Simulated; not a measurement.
**Field-gradient calculation, with input and output: SnSe**

System: SnSe (2 atoms in the cell).
Method: DFT, PBE, PAW with the program's default frozen-core files, scalar-relativistic, no spin polarisation.

The structure derives from an entry of the Crystallography Open Database. It belongs to a series of runs on one base structure; here: zz strain of +1 %, PAW files. Figures and captions count atoms from 1; the log counts them from 0 in places.

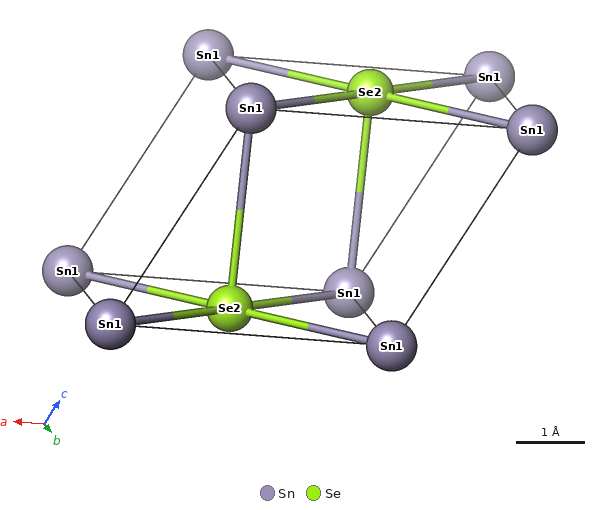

**Figure 1.** The input geometry (ball-and-stick view of the reduced cell, seen at an oblique angle; atoms are numbered from 1 in the order of the input). Near neighbours in the crystal (not all of them lie inside the picture): Sn has 6 Se at 3.01 to 3.04 Å; Se has 6 Sn at 3.01 to 3.04 Å.

## The input
```yaml
crystal:
  lattice:
    - [0.0, 3.01, 3.0401]
    - [3.01, 0.0, 3.0401]
    - [3.01, 3.01, 0.0]
  atoms:
    - { symbol: Sn, position: [0.0, 0.0, 0.0] }
    - { symbol: Se, position: [0.5, 0.5, 0.5] }
kpoints:
  mp_grid: { grid: [9, 9, 9] }
scf:
  occupations: { method: fermi_dirac, width: 0.02 }
hamiltonian:
  xc: pbe
  pseudopotentials: { kind: paw }
output:
  forces: true
  stress: true
  eigenvalues: true
  efg: { contact_densities: true }
```

Machine: 1 thread of Intel Xeon (Sapphire Rapids), 64 GiB of memory available, shared host.

Launched with:
```bash
dft run input.yaml --threads 1 --pin off --max-ram 3072MiB --backend cpu --events-out ev --progress --plain --runs-dir out
```

## The program's output
```
Sn: output.efg is read without spin–orbit coupling, which moves field gradients at and beside such atoms by some per cent and up to a factor of two; PAW files take it under magnetization.noncollinear and magnetization.spin_orbit
Engine: dft, x86_64-unknown-linux-gnu
Pseudopotentials: kind: paw
Pseudopotential: Sn, paw, valence charge 14, recommended cutoff 420 eV (normal), Sn.paw
Pseudopotential: Se, paw, valence charge 16, recommended cutoff 420 eV (normal), Se.paw
Functional definition: PBE
  parameter kappa = 0.804
  parameter beta = 0.06672455060314922
  exchange = pbe_x(kappa = kappa, mu = beta*pi^2/3)
  correlation = pbe_c(beta = beta)
Crystal: 2 atoms, lattice volume = 55.087 Å³
Basis set: ecut = 420 eV, 1067 PW (Γ), exchange–correlation on 60×60×60 points (8 copies of the dense FFT grid, shifted against one another)
Bands: 19, of which v1, the nominal top of the filled ones, is band 15 counted from 1 (14 counted from 0)
Symmetry: 16 space group operations
Space group: I4/mmm (ITA 139), of the structure as read, at distance tolerance 3.8e-5 Å
k-points: 75 of 729
Non-local potential: Sn, projectors of the file, l = 0: 2, l = 1: 2, l = 2: 2, l = 3: 2
Non-local potential: Se, projectors of the file, l = 0: 2, l = 1: 2, l = 2: 3, l = 3: 1
PAW form: soft (Blöchl's): semilocal exchange-correlation on the pseudo side does not see the compensation charge
PAW one-centre angular grid: Sn, 590 points (default); XC on 64 Gauss nodes
PAW one-centre angular grid: Se, 590 points (default); XC on 64 Gauss nodes
Initial density: superposition of atomic densities (neutral atoms: chi_scale 0, normalization atom), corrected by the library's trained network
Initial wavefunctions: pseudopotential atomic-orbital guess
Functional: x = pbe(κ = 0.804, μ = 0.2195149727645171), c = pbe(β = 0.06672455060314922)
SCF iter   1: F=—  HF=-11494.158915 eV  |F-HF|=—  |Δ(HF+E_count)|=         —  Δρ=5.46e-4  dr2=1.39e-4  ethr=1.77e-3  ⟨swp⟩=6.1  Hψ=7070  notcnv=0
preconditioner: auto → none  [insulator: Δε(μ)=0.606 eV  Ē_g=17.365 eV  σ=0.020 eV  W_gap=1.00  n_scr=14 (ndim 8)  ℏωp=22.4 eV  f_vac=0.016  D(μ)=0.00/eV (n_scr^D=0)  ε∞_Penn≈2.7]
SCF iter   2: F=—  HF=-11494.157970 eV  |F-HF|=—  |Δ(HF+E_count)|=   9.46e-4  Δρ=4.01e-4  dr2=4.96e-5  ethr=4.62e-7  ⟨swp⟩=2.9  Hψ=3379  notcnv=0
SCF iter   3: F=—  HF=-11494.157976 eV  |F-HF|=—  |Δ(HF+E_count)|=   6.03e-6  Δρ=2.04e-4  dr2=1.15e-5  ethr=1.65e-7  ⟨swp⟩=2.0  Hψ=2550  notcnv=0
SCF iter   4: F=—  HF=-11494.157998 eV  |F-HF|=—  |Δ(HF+E_count)|=   2.22e-5  Δρ=7.74e-5  dr2=3.29e-6  ethr=3.84e-8  ⟨swp⟩=2.0  Hψ=2550  notcnv=0
SCF iter   5: F=—  HF=-11494.157996 eV  |F-HF|=—  |Δ(HF+E_count)|=   1.61e-6  Δρ=4.27e-5  dr2=9.81e-7  ethr=1.10e-8  ⟨swp⟩=2.0  Hψ=1849  notcnv=0
SCF iter   6: F=-11494.157995 eV  HF=-11494.157995 eV  |F-HF|=6.14e-8  |Δ(HF+E_count)|=   7.50e-7  Δρ=9.17e-6  dr2=3.78e-8  ethr=3.33e-10  ⟨swp⟩=3.0  Hψ=6469  notcnv=0
SCF 1 converged in 6 iterations: F = -11494.157995 eV  dr2 = 3.78e-8
  greatest PAW one-centre occupation: 1.000 electrons in one spin orbital (limit 2), on the Se atom at site 1 (counted from 0), in its partial waves of l = 2
```

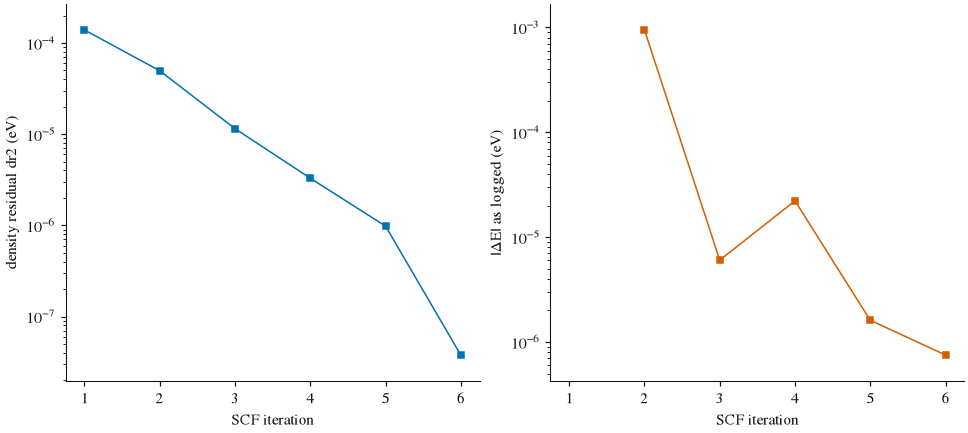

**Figure 2.** Convergence of the self-consistent field: density residual dr2 and size of the energy change against the SCF iteration. The residual falls at every step.

```
SCF converged after 6 iterations
Free energy (F): -11494.157995 eV
Harris-Foulkes:  -11494.157995 eV  (|F-HF|=6.14e-8)
Internal energy: -11494.157995 eV  (E = F + TS)
E sigma→0 (E₀):  -11494.157995 eV
Fermi energy:    9.177034 eV
--- Per-component energies (eV) ---
  E_band       = -480.008390
  E_kinetic    = 302.968428
  E_local      = -3340.648063  (includes V_loc(G=0)·N_el)
  E_nonlocal   = -628.575983
  E_hartree    = 1755.639752
  E_xc         = -487.541098
  E_vxc        = -194.746357  (∫ρ·V_xc dr)
  E_paw        = -6043.856542  (= ΣΔE_a)
  E_vpaw       = -130.271834  (= ΣTr[D̂ρ^β])
  E_aug_tail   = -0.000572  (compensation charges beyond the density's cutoff)
  E_ewald      = -3052.143917
  E_smearing   = -0.000000  (= −TS)
  E_closure    = -0.000000  (closes the sum)
  Σ components = -11494.157995   (vs F -11494.157995, Δ=0.00e0)
--- Forces (eV/Å), atoms counted from 1 ---
  atom   1  Sn     0.00000000     0.00000000     0.00000000
  atom   2  Se    -0.00000000    -0.00000000    -0.00000000
  max |Σ_I F_I| component: 2.37e-29 eV/Å
--- Stress (GPa, compression-positive) ---
        0.908108       0.000000      -0.000000
        0.000000       0.908108      -0.000000
       -0.000000      -0.000000      -0.231156
  P = ⅓ Tr σ = 0.5284 GPa (5.284 kbar)
--- PAW observables at the nuclei: V_zz in 10²¹ V/m², potentials from the cell's mean, atoms counted from 1 ---
  atom   1  Sn V_zz =    +1.412244   η = 0.0000   by run symmetry: allowed
            electrostatic potential = -8171.298681 V   contact ρ = 1236487.100152 e/Å³
  atom   2  Se V_zz =    +0.103486   η = 0.0000   by run symmetry: allowed
            electrostatic potential = -4711.350710 V   contact ρ = 262889.503379 e/Å³
--- Band table (eV; the first three rows and the last of 75) ---
  k-point 0: bands = ["-38.7039", "-38.7030", "-38.7022", "-38.7017", "-38.7017", "-12.6767", "-12.6767", "-12.6750", "-12.6738", "-12.6705", "-4.8622", "3.8388", "6.7461", "6.7461", "6.8403", "13.0643", "13.2954", "13.2954", "14.7725"]
  k-point 1: bands = ["-38.7039", "-38.7030", "-38.7022", "-38.7017", "-38.7017", "-12.6765", "-12.6759", "-12.6754", "-12.6727", "-12.6709", "-4.7773", "3.3831", "6.7654", "6.8170", "7.1427", "12.4306", "12.6322", "12.6944", "14.7992"]
  k-point 2: bands = ["-38.7039", "-38.7030", "-38.7022", "-38.7017", "-38.7017", "-12.6781", "-12.6760", "-12.6750", "-12.6697", "-12.6692", "-4.5427", "2.4663", "6.8273", "6.8607", "7.7932", "11.3152", "11.5880", "11.6639", "14.9719"]
  k-point 74: bands = ["-38.7038", "-38.7031", "-38.7023", "-38.7016", "-38.7016", "-12.6994", "-12.6784", "-12.6648", "-12.6613", "-12.6608", "-3.7025", "2.6539", "3.6378", "5.4609", "5.6802", "12.2591", "13.7925", "13.9860", "14.6186"]
```

## Key numbers

| quantity | value |
| --- | --- |
| outcome | converged |
| space group (tolerance 0.01 Å) | I4/mmm (139) |
| electrons treated | 30 |
| free energy | −11494.1580 eV |
| Fermi energy | 9.177 eV |
| pressure | 0.53 GPa |
| field gradient V_zz (10²¹ V/m²) | Sn 1.41, Se 0.10 |
| largest force (length of the vector) | under 0.001 eV/Å |
| wall time | 4.4 s |
| peak memory | 0.47 GiB |

The program warns: the field gradients leave out spin–orbit coupling.
